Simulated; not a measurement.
**Run report: Zr₁₅ZnO₃₂, single-point calculation (part 1 of 2)**

The run: single-point calculation of Zr₁₅ZnO₃₂ (defect cell, 48 atoms in the cell). Method and program: DFT PBE, scalar-relativistic, plane waves, PAW, spin-polarised.

The structure derives from a Materials Project entry. Figures and captions count atoms from 1; the log counts them from 0 in places.

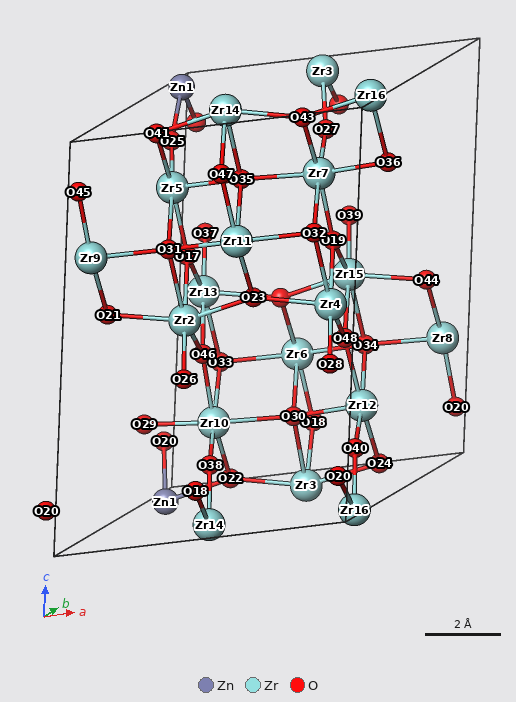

Figure 1. The structure (ball-and-stick view of the cell of the calculation, seen slightly off an axis; atoms are numbered from 1 in the order of the input). An atom can appear more than once, as a periodic image.

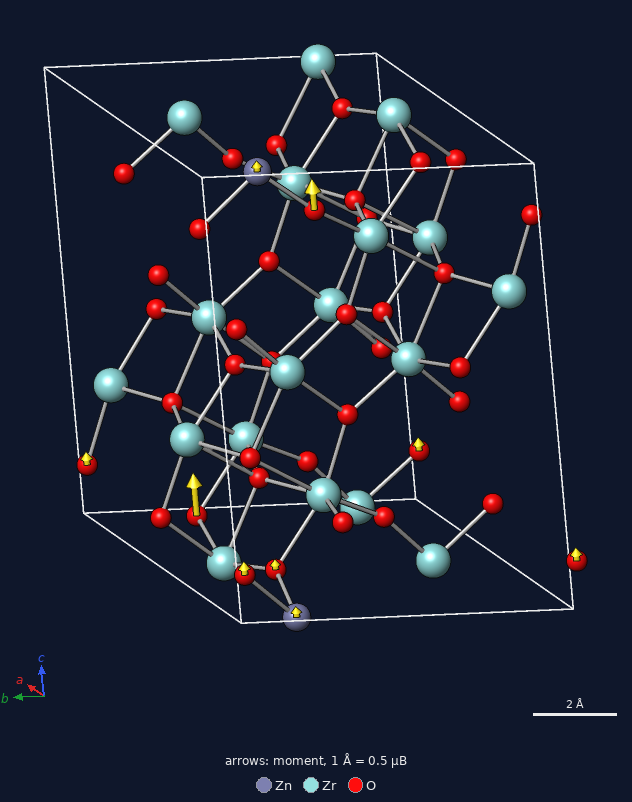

Figure 2. Magnetic moments of the sites as yellow arrows (ball-and-stick view of the cell of the calculation, seen at an oblique angle); small moments hardly show. The run is collinear, so the axis drawn is arbitrary. Site moments: O24 (0.55 μB); O25 (0.41 μB); O20 (0.18 μB); Zn1 (0.14 μB); O22 (0.14 μB); O45 (0.06 μB); O30 (0.05 μB). They are counted near the atoms and needn't add up to the moment of the cell. Atoms are counted from 1 in the order of the input.

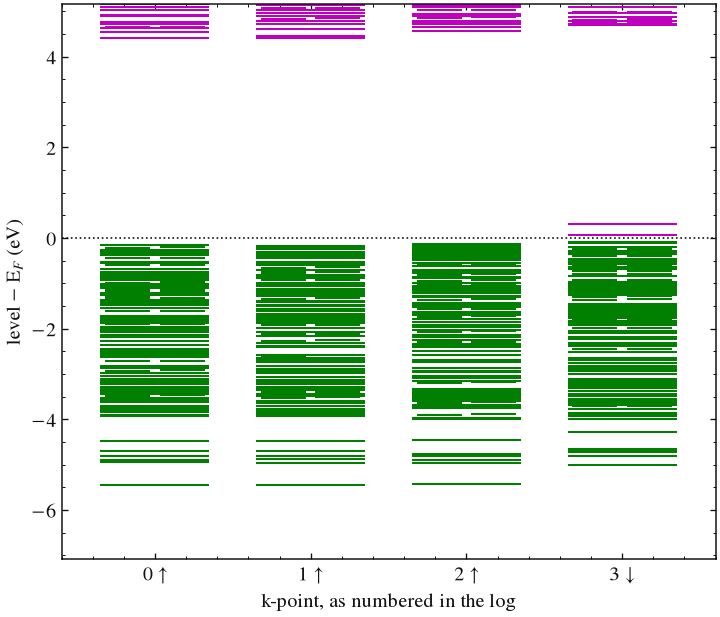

Figure 3. Kohn–Sham levels near the Fermi level (dotted) at the few k-points that the log prints; levels within 0.02 eV of each other stand side by side. Among these points the highest filled and lowest empty levels are 0.17 eV apart; the gap on the full mesh, 0.10 eV, has an edge at a point that isn't printed.

The input that produced these results follows, with the program's output.

The input
```yaml
crystal:
  lattice:
    - [1.0e-06, -7.971116, 1.0e-06]
    - [-4.558642, -1.992779, -6.744352]
    - [8.711377, -1.992779, -6.744352]
  atoms:
    - { symbol: Zn, position: [0.0568971844, 0.80686656, 0.9930454795], spin: 0.14 }
    - { symbol: Zr, position: [0.3018534274, 0.2941290399, 0.4954949614] }
    - { symbol: Zr, position: [0.5442434294, 0.7948904636, 0.9934293724] }
    - { symbol: Zr, position: [0.8039718953, 0.2890928564, 0.4926748864] }
    - { symbol: Zr, position: [0.1903835952, 0.4231546815, 0.8036212442], spin: 0.01 }
    - { symbol: Zr, position: [0.4487229955, 0.9145061893, 0.2983770935] }
    - { symbol: Zr, position: [0.6961399844, 0.4152776439, 0.7969431582] }
    - { symbol: Zr, position: [0.9496535211, 0.9064641354, 0.2965460526] }
    - { symbol: Zr, position: [0.0540629024, 0.084321791, 0.7022437355] }
    - { symbol: Zr, position: [0.3000782861, 0.586072731, 0.2002401131] }
    - { symbol: Zr, position: [0.5517148743, 0.0865997453, 0.7001524044] }
    - { symbol: Zr, position: [0.8106851862, 0.5775101004, 0.2003705115] }
    - { symbol: Zr, position: [0.1989874697, 0.7065007302, 0.5047036155] }
    - { symbol: Zr, position: [0.4471927916, 0.2086963755, 0.0047654209] }
    - { symbol: Zr, position: [0.697567421, 0.7061542529, 0.5042926065] }
    - { symbol: Zr, position: [0.9490537977, 0.199749513, 0.0002151217] }
    - { symbol: O, position: [0.2184473202, 0.5052908126, 0.6233754504] }
    - { symbol: O, position: [0.477667298, 0.0014901934, 0.1183284139], spin: 0.02 }
    - { symbol: O, position: [0.7192217237, 0.5016659729, 0.6185510117] }
    - { symbol: O, position: [0.9710504614, -0.0105552, 0.1149790626], spin: 0.18 }
    - { symbol: O, position: [0.0519517444, 0.2519375194, 0.5372669934], spin: 0.01 }
    - { symbol: O, position: [0.3001039787, 0.7493540444, 0.0382603606], spin: 0.14 }
    - { symbol: O, position: [0.5530894878, 0.248141666, 0.537770103] }
    - { symbol: O, position: [0.8130110406, 0.7441468647, 0.0322992638], spin: 0.55 }
    - { symbol: O, position: [0.1006721599, 0.62617547, 0.8903656853], spin: 0.41 }
    - { symbol: O, position: [0.375720211, 0.1196425933, 0.3765118253] }
    - { symbol: O, position: [0.6317123382, 0.6225909978, 0.8743902896], spin: 0.05 }
    - { symbol: O, position: [0.8783606326, 0.1159660868, 0.3725282285], spin: 0.02 }
    - { symbol: O, position: [0.0345823275, 0.6535085545, 0.2066228416], spin: 0.01 }
    - { symbol: O, position: [0.5412943885, 0.6676896576, 0.1815261344], spin: 0.05 }
    - { symbol: O, position: [0.2848409159, 0.1717088156, 0.6887174911], spin: 0.02 }
    - { symbol: O, position: [0.7851851639, 0.1672711785, 0.687852901] }
    - { symbol: O, position: [0.2163673631, 0.8334585668, 0.3117910484] }
    - { symbol: O, position: [0.7135841688, 0.831905872, 0.3127392313] }
    - { symbol: O, position: [0.4573964632, 0.3439762983, 0.815124272], spin: 0.01 }
    - { symbol: O, position: [0.9612544243, 0.341154781, 0.8141466507], spin: 0.02 }
    - { symbol: O, position: [0.1283040708, 0.8796293469, 0.62374401], spin: 0.01 }
    - { symbol: O, position: [0.3746621766, 0.3773333072, 0.126297244], spin: 0.01 }
    - { symbol: O, position: [0.6212110289, 0.8806556362, 0.6237909533], spin: 0.01 }
    - { symbol: O, position: [0.8758834515, 0.3693322652, 0.1267369558], spin: 0.05 }
    - { symbol: O, position: [0.195590766, 0.2532278749, 0.9622972138], spin: 0.02 }
    - { symbol: O, position: [0.447971066, 0.7512630956, 0.4614150431], spin: 0.01 }
    - { symbol: O, position: [0.6966149396, 0.2512431022, 0.9595115963], spin: 0.01 }
    - { symbol: O, position: [0.9473022065, 0.7506321469, 0.4632236688], spin: 0.02 }
    - { symbol: O, position: [0.0324931378, 1.0063320822, 0.876737537], spin: 0.06 }
    - { symbol: O, position: [0.2871322913, 0.4983830386, 0.3814110809], spin: 0.01 }
    - { symbol: O, position: [0.5234651487, 1.0006171288, 0.8795684472], spin: 0.01 }
    - { symbol: O, position: [0.7752870296, 0.4949334081, 0.3797883403], spin: 0.01 }
magnetization:
  spin_polarized: true
basis:
  ecutwfc: 420
  fft_grid_basis: typed
kpoints:
  mp_grid: { grid: [2, 2, 1] }
hamiltonian:
  xc: pbe
  pseudopotentials: { kind: paw }
scf:
  occupations: { method: gaussian, width: 0.05 }
  n_extra_bands: 18
output:
  forces: true
  stress: false
  eigenvalues: true
  bader: false
  write_density: false
  volumetric_format: npy
  populations: true
  band_densities:
    - { e_range: [-0.25, 0.25] }
    - { e_range: [-1.2, 0.0] }
    - { e_range: [0.0, 1.2] }
  dos:
    e_range: [-30, 8]
    de: 0.02
    method: { smearing: { sigma: 0.03, scheme: gaussian } }
    projected: { site_lists: { O: [O], Zn: [Zn], Zr: [Zr] } }
checkpoint:
  read: start.run
  write: ck
  compress: false
  write_wavefunctions: false
  write_every: 100000
```

Launched with:
```bash
dft run input.yaml --threads 4 --pin off --max-ram 10240MiB --backend cpu --events-out ev --progress --plain --runs-dir out
```

Log
```
Warning: the band count 210 (scf.n_extra_bands) hosts the net moment |M| = 1.8700 μB (N_el = 384) but caps the reachable moment at 2·n_bands − N_el = 36.0000 μB, below the 241 bands that the automatic rule leaves for it — a moment growing past the seed, or the majority channel's smearing tail, pins there with fewer empty majority states than that count leaves; raise or omit scf.n_extra_bands unless the cap is intended
Warning: checkpoint.read: spin seed differs: saved 253eb01eb7f1…, current 4295280a0cc6…; the loaded state replaces the seed-built initial guess (but the starting_ns of a DFT+U solve that opens without the state's occupation matrices), so the run may converge into the producing seed's basin, or, where the symmetry group that follows from this deck's starting moments and starting_ns does not hold the saved magnetisation, lose that magnetisation at its first build. Where atoms have moved since the state was saved, this difference can also decide whether moments are moved with them. A self-consistent run of this deck without the state starts from its starting moments and, under a DFT+U term, its starting_ns
scf.n_extra_bands = 18 over 192 filled bands (N_el = 384.0): the run solves 210 bands
Engine: dft, aarch64-unknown-linux-gnu
Pseudopotentials: kind: paw
Pseudopotential: Zn, paw, valence charge 12, recommended cutoff 420 eV (normal), Zn.paw
Pseudopotential: Zr, paw, valence charge 12, recommended cutoff 420 eV (normal), Zr.paw
Pseudopotential: O, paw, valence charge 6, recommended cutoff 420 eV (normal), O.paw
Functional definition: PBE
  parameter kappa = 0.804
  parameter beta = 0.06672455060314922
  exchange = pbe_x(kappa = kappa, mu = beta*pi^2/3)
  correlation = pbe_c(beta = beta)
Crystal: 48 atoms, lattice volume = 713.396 Å³
Basis set: ecut = 420 eV, 13895 PW (Γ), exchange–correlation on 108×120×150 points (8 copies of the dense FFT grid, shifted against one another)
Bands: 210, of which v1, the nominal top of the filled ones, is band 192 counted from 1 (191 counted from 0)
Symmetry: 1 space group operations
Space group: P1 (ITA 1), of the structure as read, at distance tolerance 8.9e-5 Å
Magnetic group: BNS 1.1 (UNI 1), of the structure as read, at distance tolerance 8.9e-5 Å
k-points: 4
Non-local potential: Zn, projectors of the file, l = 0: 2, l = 1: 2, l = 2: 3, l = 3: 1
Non-local potential: Zr, projectors of the file, l = 0: 3, l = 1: 2, l = 2: 2, l = 3: 2
Non-local potential: O, projectors of the file, l = 0: 2, l = 1: 2, l = 2: 1
PAW form: soft (Blöchl's): semilocal exchange-correlation on the pseudo side does not see the compensation charge
PAW one-centre angular grid: Zn, 590 points (default); XC on 64 Gauss nodes
PAW one-centre angular grid: Zr, 590 points (default); XC on 64 Gauss nodes
PAW one-centre angular grid: O, 110 points (default); XC on 64 Gauss nodes
Initial density: read from a saved state, or passed on in memory by an earlier SCF of this step, an earlier step, the calling program or the single point that the run made first
Stability of the state it starts from, as read at its close in the collinear treatment: not read negative (Ritz values of 1 − χ₀K, real part plus size of imaginary part, from 0.94 to 0.98, by its mixing steps under no symmetry); its run was given moments
Starting moments: Σ|m| = 1.87 μB on 27 of 48 sites; this step starts from the density that it was given
Initial wavefunctions: pseudopotential atomic-orbital guess
Functional: x = pbe(κ = 0.804, μ = 0.2195149727645171), c = pbe(β = 0.06672455060314922)
iter 1 solved again at ethr=2.01e-8 eV; its pass at ethr=3.10e-3 eV (dr2=7.72e-5 eV) is discarded
SCF iter   1: F=—  HF=-84307.054493 eV  |F-HF|=—  |Δ(HF+E_count)|=         —  Δρ=9.89e-7 (↑9.41e-7 ↓9.89e-7)  dr2=2.12e-8  dr2_m=7.75e-10  M=2.000 μB ∫|m|=2.195 μB  β_m=0.30  ethr=2.01e-8  ⟨swp⟩=6.0  Hψ=13016  notcnv=0
preconditioner: auto → Resta (q_TF=auto, 2.461 Å⁻¹)  ε∞=4.0  [insulator: Δε(μ)=0.097 eV  Ē_g=15.139 eV  σ=0.050 eV  W_gap=0.83  n_scr=172 (ndim 8)  ℏωp=26.2 eV  f_vac=0.147  D(μ)=2.97/eV (n_scr^D=6)  ε∞_Penn≈4.0]
spin=Collinear: Resta preconditioning applied to the charge; magnetization (m = ρ↑ − ρ↓) channel mixes plain (no charge-response kernel on spin).
SCF iter   2: F=-84307.054492 eV  HF=-84307.054492 eV  |F-HF|=2.43e-9  |Δ(HF+E_count)|=   1.76e-6  Δρ=8.74e-7 (↑4.25e-7 ↓8.74e-7)  dr2=1.08e-8  dr2_m=1.62e-9  M=2.000 μB ∫|m|=2.195 μB  ethr=5.53e-12  ⟨swp⟩=7.2  Hψ=5579  notcnv=0
SCF 1 converged in 2 iterations: F = -84307.054492 eV  dr2 = 1.08e-8
  greatest PAW one-centre occupation: 0.995 electrons in one spin orbital (limit 2), on the Zr atom at site 8 (counted from 0), in its partial waves of l = 0
NSCF: frozen V_eff on 4 k-points
SCF converged after 2 iterations
Magnetization: 1.9999 μB (193.0000 up, 191.0000 down)
Absolute magnetization: 2.1982 μB (∫|ρ↑−ρ↓|, with the PAW one-centre terms)
Spin contamination: 0.0078 ħ² per cell (⟨S²⟩ above its minimum at these occupations)
Per-site moments (μB) at R_I (Å): [(0.1433745128809255, 0.7938956233458084), (-0.00024215597281082333, 0.8224816748356505), (-0.0020159674138061448, 0.8185473186256274), (-0.000249982876406682, 0.8227882657876574), (0.005566983681081875, 0.8111684951449751), (-0.00013989186020384493, 0.7950662983969814), (-0.00046586066280588625, 0.8003388908583863), (-0.0005542162473462632, 0.8033817392182034), (0.0008976099524719181, 0.7946160916906408), (-0.00023878902648503294, 0.7966974934964436), (-1.3912855870323342e-5, 0.7934630692642796), (-0.004090513470771679, 0.794398442908667), (-0.0004201021876148138, 0.8192648102225866), (-0.0005321762562984005, 0.8160750873166679), (-0.0003659573124042546, 0.8242196988850392), (-0.0028157434340837753, 0.8348927390460602), (0.0017758455237137, 0.8369296809346853), (0.015838222583719835, 0.8395049531897962), (0.0018699061141965745, 0.8337985127352386), (0.17668852090391796, 0.8504882379719936), (0.007152579086158443, 0.8533620846869489), (0.13650313157680508, 0.8353675019058512), (0.0020887017186862274, 0.8556683838528086), (0.5514998996317088, 0.8635529379446522), (0.40544898566607196, 0.7938956233458084), (0.0023201271904255637, 0.7950662983969814), (0.045963786444214054, 0.8003388908583863), (0.015989698432232458, 0.8033817392182034), (0.014277738236585307, 0.8442659099011995), (0.05448543680966539, 0.8830944367408402), (0.02018354445844393, 0.8659448513190897), (0.0011011169155314136, 0.867942174482433), (0.0024508742910912752, 0.8645195206339281), (0.0049587439059161085, 0.8618290438638103), (0.010134808703271804, 0.8647896691831329), (0.022662530910936573, 0.8579031132588316), (0.014819724410944833, 0.7946160916906408), (0.006104137694356799, 0.7966974934964436), (0.005943530145774965, 0.7934630692642796), (0.0468792739758269, 0.794398442908667), (0.02019287328165203, 0.8578967278375748), (0.011022335236407816, 0.8530208920809011), (0.005855023108888236, 0.8531569490228432), (0.017959553326563286, 0.8558313263677844), (0.05711716882849784, 0.8189904455541861), (0.005021869492500283, 0.8331220525097736), (0.012073181690359317, 0.8360628461040606), (0.0059365194901287435, 0.8340289202379155)]
Free energy (F): -84307.054492 eV
Harris-Foulkes:  -84307.054492 eV  (|F-HF|=2.43e-9)
Internal energy: -84307.050781 eV  (E = F + TS)
E sigma→0 (E₀):  -84307.052636 eV
Entropy (-TS):   -0.003711 eV (-0.077 meV/atom)
Fermi energy:    6.265556 eV
--- Per-component energies (eV) ---
  E_band       = -2705.311286
  E_kinetic    = 10759.133002
  E_local      = -30137.425788  (includes V_loc(G=0)·N_el)
  E_nonlocal   = 3287.908061
  E_hartree    = 11028.170153
  E_xc         = -4943.358059
  E_vxc        = -5952.600188  (∫ρ·V_xc dr)
  E_paw        = -51177.591579  (= ΣΔE_a)
  E_vpaw       = -2718.751019  (= ΣTr[D̂ρ^β])
  E_aug_tail   = 0.078639  (compensation charges beyond the density's cutoff)
  E_ewald      = -23123.965209
  E_smearing   = -0.003711  (= −TS)
  E_closure    = -0.000000  (closes the sum)
  Σ components = -84307.054492   (vs F -84307.054492, Δ=0.00e0)
```

Run time: the run behind this (48 atoms in its input, 2 SCF iterations) took 2.1 min on 4 threads of Arm Neoverse V2, with a peak memory of 3.9 GiB. The machine was shared, so the time is rough. The program was a development build.
